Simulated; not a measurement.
# Do the potentials matter for GW? Sr2TiSnO6 (Fm-3m) at Γ

Aim: G0W0 levels of Sr2TiSnO6 (Fm-3m) at Γ with PAW set soft_1, hard PAW, norm-conserving and all-electron data.

Calculated with an electronic-structure code; G0W0 on PBE, plane waves, several kinds of atomic data.

### Step 1. The starting structure

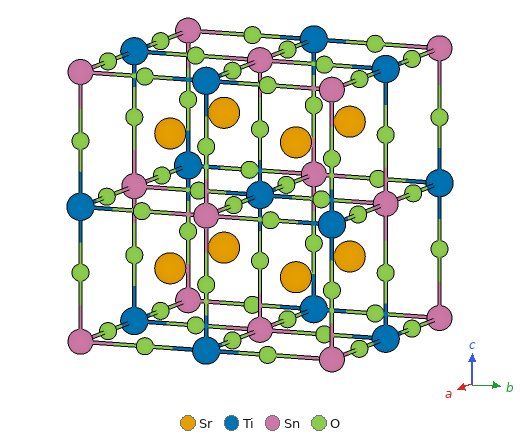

The starting structure, seen slightly off an axis (strontium orange, titanium blue, tin pink, oxygen green). This picture shows the conventional cell, with its axes. Some periodic images of atoms are drawn too.

The cell and positions are those that the Materials Project relaxed with its own functionals (PBE, PBE+U or r2SCAN), kept fixed.

### Step 2. PAW set soft_1 data

Now the one-shot GW correction: screening in the RPA, then the self-energy of the levels asked for. This step takes PAW set soft_1 files.

This step: G0W0 on PBE, plane waves, PAW; PAW set soft_1.

Input file input.yaml:

```yaml
crystal:
  lattice:
    - [0.0, 4.02926758, 4.02926758]
    - [4.02926758, 0.0, 4.02926758]
    - [4.02926758, 4.02926758, 0.0]
  atoms:
    - { symbol: Sr, position: [0.25, 0.25, 0.25] }
    - { symbol: Sr, position: [0.75, 0.75, 0.75] }
    - { symbol: Ti, position: [0.5, 0.5, 0.5] }
    - { symbol: Sn, position: [0.0, 0.0, 0.0] }
    - { symbol: O, position: [0.74410874, 0.25589126, 0.25589126] }
    - { symbol: O, position: [0.25589126, 0.74410874, 0.74410874] }
    - { symbol: O, position: [0.25589126, 0.74410874, 0.25589126] }
    - { symbol: O, position: [0.74410874, 0.25589126, 0.74410874] }
    - { symbol: O, position: [0.25589126, 0.25589126, 0.74410874] }
    - { symbol: O, position: [0.74410874, 0.74410874, 0.25589126] }
kpoints:
  mp_grid: { grid: [2, 2, 2] }
hamiltonian:
  xc: pbe
  pseudopotentials: { kind: paw, paw: { folder: soft_1 } }
scf:
  occupations: { method: fixed }
gw:
  n_empty_bands: 545
  ecut_chi: 150.0
  qp_bands: [v6, c3]
  qp_kpoints: [[0, 0, 0]]
  screening: { model: contour_deformation }
```

Launch:

```bash
> dft run input.yaml --threads 2 --pin off --max-ram 92160MiB --backend cuda --events-out ev --progress --plain --runs-dir out --devices 1 --max-vram 13GiB
```

Numbers of over 12 decimals in the logs are rounded to 6 here.

What it wrote:

```text
GPUs: using 1 of 1 available (devices: 1).
Engine: dft, x86_64-unknown-linux-gnu
Pseudopotentials: kind: paw
Pseudopotential: Sr, paw, valence charge 10, recommended cutoff 420 eV (normal), soft_1/Sr.paw
Pseudopotential: Ti, paw, valence charge 12, recommended cutoff 420 eV (normal), soft_1/Ti.paw
Pseudopotential: Sn, paw, valence charge 14, recommended cutoff 420 eV (normal), soft_1/Sn.paw
Pseudopotential: O, paw, valence charge 6, recommended cutoff 420 eV (normal), soft_1/O.paw
Functional definition: PBE
  parameter kappa = 0.804
  parameter beta = 0.066725
  exchange = pbe_x(kappa = kappa, mu = beta*pi^2/3)
  correlation = pbe_c(beta = beta)
device memory: the entry about to start is reckoned to put 1.9 GiB on a device that reports 41.8 GiB free (of which the cap on the GPU budget leaves the run 13.0 GiB)
GPU FFT provider: cuFFT
GPU libraries: cuBLAS 13.8.2, cuFFT 12.4.0, cuSOLVER 12.3.4
Crystal: 10 atoms, lattice volume = 130.830 Å³
Basis set: ecut = 420 eV, 2637 PW (Γ)
Bands: 51, of which v1, the nominal top of the filled ones, is band 41 counted from 1 (40 counted from 0)
Symmetry: 48 space group operations
Space group: Fm-3m (ITA 225), of the structure as read, at distance tolerance 5.1e-5 Å
k-points: 3 of 8
Non-local potential: Sr, projectors of the file, l = 0: 3, l = 1: 2, l = 2: 2
Non-local potential: Ti, projectors of the file, l = 0: 3, l = 1: 2, l = 2: 3, l = 3: 1
Non-local potential: Sn, projectors of the file, l = 0: 2, l = 1: 2, l = 2: 2, l = 3: 1
Non-local potential: O, projectors of the file, l = 0: 2, l = 1: 2, l = 2: 1
PAW form: soft (Blöchl's): semilocal exchange-correlation on the pseudo side does not see the compensation charge
PAW one-centre angular grid: Sr, 110 points (default); XC on 64 Gauss nodes
PAW one-centre angular grid: Ti, 590 points (default); XC on 64 Gauss nodes
PAW one-centre angular grid: Sn, 590 points (default); XC on 64 Gauss nodes
PAW one-centre angular grid: O, 110 points (default); XC on 64 Gauss nodes
Initial density: superposition of atomic densities (chi_scale 0.1, normalization cell, long waves kept (reshape's long-wave potential 0.00 eV rms))
Initial wavefunctions: pseudopotential atomic-orbital guess
GPU buffer pool allocated for 64000 grid points (all kernels)
GPU transforms: local potential and band sums: pruned to the plane-wave sphere, on 40×40×40
Functional: x = pbe(κ = 0.804, μ = 0.219515), c = pbe(β = 0.066725)
SCF iter   1: F=—  HF=-19029.423003 eV  |F-HF|=—  |Δ(HF+E_count)|=         —  Δρ=5.13e-2  dr2=3.96e0  ethr=3.10e-3  ⟨swp⟩=5.3  Hψ=551  notcnv=0  defer=21
preconditioner: auto → Resta (q_TF=auto, 2.524 Å⁻¹)  ε∞=4.3  [insulator: Δε(μ)=3.164 eV  Ē_g=14.935 eV  n_scr=26 (ndim 8)  ℏωp=27.2 eV  f_vac=0.000  ε∞_Penn≈4.3]
SCF iter   2: F=—  HF=-19028.720831 eV  |F-HF|=—  |Δ(HF+E_count)|=   7.02e-1  Δρ=2.85e-2  dr2=1.29e0  ethr=3.10e-3  ⟨swp⟩=4.0  Hψ=298  notcnv=0  defer=20
SCF iter   3: F=—  HF=-19028.469688 eV  |F-HF|=—  |Δ(HF+E_count)|=   2.51e-1  Δρ=5.47e-3  dr2=3.04e-2  ethr=1.57e-3  ⟨swp⟩=3.3  Hψ=277  notcnv=0  defer=22
SCF iter   4: F=—  HF=-19028.489880 eV  |F-HF|=—  |Δ(HF+E_count)|=   2.02e-2  Δρ=5.22e-3  dr2=4.85e-2  ethr=3.71e-5  ⟨swp⟩=3.7  Hψ=324  notcnv=0  defer=22
SCF iter   5: F=—  HF=-19028.482830 eV  |F-HF|=—  |Δ(HF+E_count)|=   7.05e-3  Δρ=1.37e-3  dr2=2.10e-3  ethr=3.71e-5  ⟨swp⟩=3.3  Hψ=279  notcnv=0  defer=22
SCF iter   6: F=—  HF=-19028.482690 eV  |F-HF|=—  |Δ(HF+E_count)|=   1.41e-4  Δρ=3.34e-4  dr2=9.78e-5  ethr=2.57e-6  ⟨swp⟩=2.0  Hψ=232  notcnv=0  defer=22
SCF iter   7: F=—  HF=-19028.482738 eV  |F-HF|=—  |Δ(HF+E_count)|=   4.84e-5  Δρ=7.80e-5  dr2=9.02e-6  ethr=1.19e-7  ⟨swp⟩=2.3  Hψ=241  notcnv=0  defer=20
SCF iter   8: F=—  HF=-19028.482751 eV  |F-HF|=—  |Δ(HF+E_count)|=   1.30e-5  Δρ=1.48e-5  dr2=4.08e-7  ethr=1.10e-8  ⟨swp⟩=2.0  Hψ=219  notcnv=0  defer=21
SCF iter   9: F=-19028.482752 eV  HF=-19028.482752 eV  |F-HF|=5.20e-10  |Δ(HF+E_count)|=   4.14e-7  Δρ=4.28e-6  dr2=2.18e-8  ethr=1.22e-10  ⟨swp⟩=18.0  Hψ=850  notcnv=0
SCF 1 converged in 9 iterations: F = -19028.482752 eV  dr2 = 2.18e-8
[...]
device memory: the entry about to start is reckoned to put 2.3 GiB on a device that reports 41.8 GiB free (of which the cap on the GPU budget leaves the run 13.0 GiB)
NSCF: frozen V_eff on 3 k-points
[...]
device memory: the entry about to start is reckoned to put 3.5 GiB on a device that reports 41.8 GiB free (of which the cap on the GPU budget leaves the run 13.0 GiB)
NSCF: frozen V_eff on 3 k-points
G₀W₀ screening: q 1/3
[... further progress lines ...]
device memory: the entry about to start is reckoned to put 0.8 GiB on a device that reports 39.6 GiB free (of which the cap on the GPU budget leaves the run 13.0 GiB)
NSCF: frozen V_eff on 1 k-points
device memory: the entry about to start is reckoned to put 0.8 GiB on a device that reports 39.6 GiB free (of which the cap on the GPU budget leaves the run 13.0 GiB)
NSCF: frozen V_eff on 1 k-points
SCF converged after 9 iterations
Free energy (F): -19028.482752 eV
Harris-Foulkes:  -19028.482752 eV  (|F-HF|=5.20e-10)
Internal energy: -19028.482752 eV  (E = F + TS)
E sigma→0 (E₀):  -19028.482752 eV
Fermi energy:    9.376945 eV
--- Per-component energies (eV) ---
  E_band       = -337.457698
  E_kinetic    = 1928.725146
  E_local      = -5098.445800  (includes V_loc(G=0)·N_el)
  E_nonlocal   = 981.972085
  E_hartree    = 1892.152521
  E_xc         = -1026.117913
  E_vxc        = -1090.743682  (∫ρ·V_xc dr)
  E_paw        = -11769.975947  (= ΣΔE_a)
  E_vpaw       = -843.278003  (= ΣTr[D̂ρ^β])
  E_aug_tail   = 0.004908  (compensation charges beyond the density's cutoff)
  E_ewald      = -5936.797752
  E_smearing   = -0.000000  (= −TS)
  E_closure    = 0.000000  (closes the sum)
  Σ components = -19028.482752   (vs F -19028.482752, Δ=0.00e0)
--- Band table (eV) ---
  k-point 0: bands = [... 37 lower, 8.7212, 9.3769, 9.3769, 9.3769, 12.3819, 12.3819, 12.3819, 13.4570, ... 6 higher]
  k-point 1: bands = [... 37 lower, 8.7792, 8.8443, 8.9065, 8.9065, 12.4502, 12.5883, 12.5883, 14.8390, ... 6 higher]
  k-point 2: bands = [... 37 lower, 8.0025, 8.3547, 8.3547, 9.3020, 12.3608, 12.4093, 12.9634, 12.9634, ... 6 higher]
--- G₀W₀: contour deformation, 6 samples at zero and on the imaginary axis and 1 off it, 8 q-points, 545 empty bands' worth ---
  eigenvalues of the whole cell's RPA ε∞ on this k-mesh (on a slab, of 1 + 4πα/V) = 5.6300, 5.6300, 5.6300; static W/v taken at q = 0 is 0.177619
  bands read: the sum over 586 bands ends inside a degenerate multiplet in 2 slots, whose members it reads at an even weight; the widest, k=0: bands 586 to 588 (counted from 1) at 1/3 each
    ik  band        ε_KS         Σx   Σc(E_QP)       V_xc       Z   E_QP_lin       E_QP  E_QP is
     0    36      8.7212   -25.9863     4.6977   -20.6945  0.7288     8.1202     8.1272  root
     0    37      8.7212   -25.9863     4.6977   -20.6945  0.7288     8.1202     8.1272  root
     0    38      8.7212   -25.9863     4.6977   -20.6945  0.7288     8.1202     8.1272  root
     0    39      9.3769   -26.2770     4.8593   -20.8406  0.7278     8.7936     8.7998  root
     0    40      9.3769   -26.2770     4.8593   -20.8406  0.7278     8.7936     8.7998  root
     0    41      9.3769   -26.2770     4.8593   -20.8406  0.7278     8.7936     8.7998  root
     0    42     12.3819   -13.3978    -6.9307   -21.5823  0.7216    13.6696    13.6357  root
     0    43     12.3819   -13.3978    -6.9307   -21.5823  0.7216    13.6696    13.6357  root
     0    44     12.3819   -13.3978    -6.9307   -21.5823  0.7216    13.6696    13.6357  root
```

Run time: 12 s. Hardware: 1 × NVIDIA H100 80GB HBM3 (shared by 6 runs) with 2 threads of AMD EPYC 7R13 (Zen 3), shared host; peak memory 1.3 GiB.

Numbers from this step:

```
bands summed                                 : 586
RPA ε∞ on this mesh (eigenvalues)            : 5.630, 5.630, 5.630
plane waves in the screening matrix          : 537
q-points in the mesh                         : 8
least direct G0W0 gap on the computed points : 4.836 eV
```

### Step 3. Hard PAW data

This step: G0W0 on PBE, plane waves, PAW.

Edit input.yaml of step 2 so:

```diff
@@ -20,3 +20,3 @@
   xc: pbe
-  pseudopotentials: { kind: paw, paw: { folder: soft_1 } }
+  pseudopotentials: { kind: paw, source: dft }
 scf:
```

What it wrote:

```text
GPUs: using 1 of 1 available (devices: 1).
[...]
GPU FFT provider: cuFFT
GPU libraries: cuBLAS 13.8.2, cuFFT 12.4.0, cuSOLVER 12.3.4
Crystal: 10 atoms, lattice volume = 130.830 Å³
Basis set: ecut = 930 eV, 8393 PW (Γ)
Bands: 55, of which v1, the nominal top of the filled ones, is band 45 counted from 1 (44 counted from 0)
[... 1 set-up line left out ...]
[...]
k-points: 3 of 8
[...]
GPU buffer pool allocated for 262144 grid points (all kernels)
[...]
SCF iter   1: F=—  HF=-22733.405481 eV  |F-HF|=—  |Δ(HF+E_count)|=         —  Δρ=7.37e-2  dr2=9.62e0  ethr=3.10e-3  ⟨swp⟩=5.0  Hψ=558  notcnv=0  defer=19
[...]
SCF iter  10: F=-22730.602451 eV  HF=-22730.602451 eV  |F-HF|=1.09e-8  |Δ(HF+E_count)|=   5.15e-8  Δρ=3.55e-6  dr2=3.03e-8  ethr=1.11e-10  ⟨swp⟩=13.3  Hψ=687  notcnv=0
SCF 1 converged in 10 iterations: F = -22730.602451 eV  dr2 = 3.03e-8
[...]
NSCF: frozen V_eff on 3 k-points
[...]
G₀W₀ screening: q 1/3
[... further progress lines ...]
[...]
SCF converged after 10 iterations
Free energy (F): -22730.602451 eV
[...]
Internal energy: -22730.602451 eV  (E = F + TS)
E sigma→0 (E₀):  -22730.602451 eV
Fermi energy:    9.820209 eV
[...]
--- Band table (eV) ---
  k-point 0: bands = [... 41 lower, 9.1589, 9.8202, 9.8202, 9.8202, 12.8185, 12.8185, 12.8185, 13.9022, ... 6 higher]
  k-point 1: bands = [... 41 lower, 9.2192, 9.2857, 9.3436, 9.3436, 12.8872, 13.0261, 13.0261, 15.2764, ... 6 higher]
  k-point 2: bands = [... 41 lower, 8.4429, 8.7928, 8.7928, 9.7450, 12.7980, 12.8471, 13.4027, 13.4027, ... 6 higher]
[...]
0    40      9.1589   -25.9815     4.6668   -20.6888  0.7286     8.5252     8.5330  root
     0    41      9.1589   -25.9815     4.6668   -20.6888  0.7286     8.5252     8.5330  root
     0    42      9.1589   -25.9815     4.6668   -20.6888  0.7286     8.5252     8.5330  root
     0    43      9.8202   -26.2761     4.8264   -20.8373  0.7277     9.2008     9.2078  root
     0    44      9.8202   -26.2761     4.8264   -20.8373  0.7277     9.2008     9.2078  root
     0    45      9.8202   -26.2761     4.8264   -20.8373  0.7277     9.2008     9.2078  root
     0    46     12.8185   -13.3876    -6.9503   -21.5666  0.7217    14.0793    14.0473  root
     0    47     12.8185   -13.3876    -6.9503   -21.5666  0.7217    14.0793    14.0473  root
     0    48     12.8185   -13.3876    -6.9503   -21.5666  0.7217    14.0793    14.0473  root
```

Elapsed: 19 s, on 1 × NVIDIA H100 80GB HBM3 (shared by 6 runs) with 2 threads; peak memory 1.7 GiB.

Numbers from this step:

* bands summed: 590
* RPA ε∞ on this mesh (eigenvalues): 5.630, 5.630, 5.630
* plane waves in the screening matrix: 537
* q-points in the mesh: 8
* least direct G0W0 gap on the computed points: 4.839 eV

### Step 4. Norm-conserving data

This step: G0W0 on PBE, plane waves, norm-conserving pseudopotentials.

Edit input.yaml of step 3 so:

```diff
@@ -20,3 +20,3 @@
   xc: pbe
-  pseudopotentials: { kind: paw, source: dft }
+  pseudopotentials: { kind: nc }
 scf:
```

What it wrote:

```text
GPUs: using 1 of 1 available (devices: 1).
[...]
GPU FFT provider: cuFFT
GPU libraries: cuBLAS 13.8.2, cuFFT 12.4.0, cuSOLVER 12.3.4
Crystal: 10 atoms, lattice volume = 130.830 Å³
Basis set: ecut = 1240 eV, 12939 PW (Γ)
Bands: 51, of which v1, the nominal top of the filled ones, is band 41 counted from 1 (40 counted from 0)
[... 1 set-up line left out ...]
[...]
k-points: 3 of 8
[...]
0    39      9.4567   -26.2921     4.8337   -20.8455  0.7278     8.8367     8.8438  root
     0    40      9.4567   -26.2921     4.8337   -20.8455  0.7278     8.8367     8.8438  root
     0    41      9.4567   -26.2921     4.8337   -20.8455  0.7278     8.8367     8.8438  root
     0    42     12.4622   -13.3582    -6.9352   -21.5323  0.7221    13.7340    13.7011  root
     0    43     12.4622   -13.3582    -6.9352   -21.5323  0.7221    13.7340    13.7011  root
     0    44     12.4622   -13.3582    -6.9352   -21.5323  0.7221    13.7340    13.7011  root
[key lines of the parts left out:]
SCF converged after 9 iterations
Free energy (F): -8486.242596 eV
Fermi energy:    9.456686 eV
```

It took 18 s on 1 × NVIDIA H100 80GB HBM3 (shared by 6 runs) with 2 threads; peak memory 1.8 GiB.

This step gave:

- bands summed: 586
- RPA ε∞ on this mesh (eigenvalues): 5.616, 5.616, 5.616
- plane waves in the screening matrix: 537
- least direct G0W0 gap on the computed points: 4.857 eV

### Step 5. All-electron data

This step: G0W0 on PBE, plane waves, all-electron datasets made for the crystal.

Edit input.yaml of step 4 so:

```diff
@@ -20,3 +20,3 @@
   xc: pbe
-  pseudopotentials: { kind: nc }
+  pseudopotentials: { kind: all_electron }
 scf:
```

What it wrote:

```text
GPUs: using 1 of 1 available (devices: 1).
[...]
GPU FFT provider: cuFFT
GPU libraries: cuBLAS 13.8.2, cuFFT 12.4.0, cuSOLVER 12.3.4
Crystal: 10 atoms, lattice volume = 130.830 Å³
Basis set: ecut = 2805 eV, 44375 PW (Γ), exchange–correlation on 200×200×200 points (8 copies of the dense FFT grid, shifted against one another)
Bands: 118, of which v1, the nominal top of the filled ones, is band 98 counted from 1 (97 counted from 0)
[...]
0    96     12.7752   -26.2732     4.8257   -20.8359  0.7278    12.1566    12.1636  root
     0    97     12.7752   -26.2732     4.8257   -20.8359  0.7278    12.1566    12.1636  root
     0    98     12.7752   -26.2732     4.8257   -20.8359  0.7278    12.1566    12.1636  root
     0    99     15.7732   -13.3864    -6.9587   -21.5707  0.7217    17.0306    16.9987  root
     0   100     15.7732   -13.3864    -6.9587   -21.5707  0.7217    17.0306    16.9987  root
     0   101     15.7732   -13.3864    -6.9587   -21.5707  0.7217    17.0306    16.9987  root
[key lines of the parts left out:]
SCF converged after 11 iterations
Free energy (F): -376662.656067 eV
Fermi energy:    12.775219 eV
```

The job ended after 44 s (1 × NVIDIA H100 80GB HBM3 (shared by 6 runs) with 2 threads; peak memory 4.6 GiB; 52 s of CPU time).

Numbers from this step:

```
bands summed                                 : 643
RPA ε∞ on this mesh (eigenvalues)            : 5.631, 5.631, 5.631
plane waves in the screening matrix          : 537
least direct G0W0 gap on the computed points : 4.835 eV
```

### Step 6. The levels at Γ

PBE levels at Γ, in eV from the top filled level at Γ, which need not be the valence top:

```
band  PAW set soft_1  hard PAW  norm-conserving  all-electron
  v6          -0.656    -0.661           -0.665        -0.661
  v5          -0.656    -0.661           -0.665        -0.661
  v4          -0.656    -0.661           -0.665        -0.661
  v3           0.000     0.000            0.000         0.000
  v2           0.000     0.000            0.000         0.000
  v1           0.000     0.000            0.000         0.000
  c1           3.005     2.998            3.005         2.998
  c2           3.005     2.998            3.005         2.998
  c3           3.005     2.998            3.005         2.998
```

G0W0 levels at Γ, in eV from the top filled level at Γ, which need not be the valence top:

```
band  PAW set soft_1  hard PAW  norm-conserving  all-electron
  v6          -0.673    -0.675           -0.679        -0.674
  v5          -0.673    -0.675           -0.679        -0.674
  v4          -0.673    -0.675           -0.679        -0.674
  v3           0.000     0.000            0.000         0.000
  v2           0.000     0.000            0.000         0.000
  v1           0.000     0.000            0.000         0.000
  c1           4.836     4.839            4.857         4.835
  c2           4.836     4.839            4.857         4.835
  c3           4.836     4.839            4.857         4.835
```

Times are wall times on 1 × NVIDIA H100 80GB HBM3 (shared by 6 runs) with 2 threads of AMD EPYC 7R13 (Zen 3), shared host, good to a factor of about two.

```
           data  cutoff (eV)  plane waves  electrons  time  host memory (GiB)
 PAW set soft_1          420         2637       82.0  12 s                1.3
       hard PAW          930         8393       90.0  19 s                1.7
norm-conserving         1240        12939       82.0  18 s                1.8
   all-electron         2805        44375      196.0  44 s                4.6
```

### Step 7. Results

| Property | Result |
| --- | --- |
| PAW set soft_1 | direct gap at Γ 4.84 eV (start 3.01 eV) |
| hard PAW | direct gap at Γ 4.84 eV (start 3.00 eV) |
| norm-conserving | direct gap at Γ 4.86 eV (start 3.01 eV) |
| all-electron | direct gap at Γ 4.84 eV (start 3.00 eV) |
| settings | 2×2×2 mesh, 545 empty bands, screening to 150 eV |

In words: Against the all-electron run, the direct G0W0 gap at Γ differs by +0.001 eV (PAW set soft_1), +0.004 eV (hard PAW) and +0.02 eV (norm-conserving), and the starting gap by +0.01, +0.0003 and +0.01 eV. The largest difference in any level is +0.02 eV, for c1 on norm-conserving data. All runs share mesh, empty bands and screening cutoff, which are modest; harder data converge more slowly in bands, so part of the differences is basis error. The many-body steps are scalar-relativistic: spin-orbit coupling is not in them.

[Paths, hosts, dates, memory and timing lines, banners, echoed tables and standing remarks are left out of the program output.]

[Logs are printed without paths, hosts, clocks, repeated set-up lines and the standing remarks that a program may print on its own settings, such as how far it seeks lower states.]

[Runs of the session that timed out or met a known fault of the program may be left out.]

[Cells called generated may have been cut or substituted from an entry of the Crystallography Open Database or the Materials Project.]

[Hosts, paths, dates, database ids (printed as entryN), source tags and the programs' standing remarks are cut or masked in the printed files.]
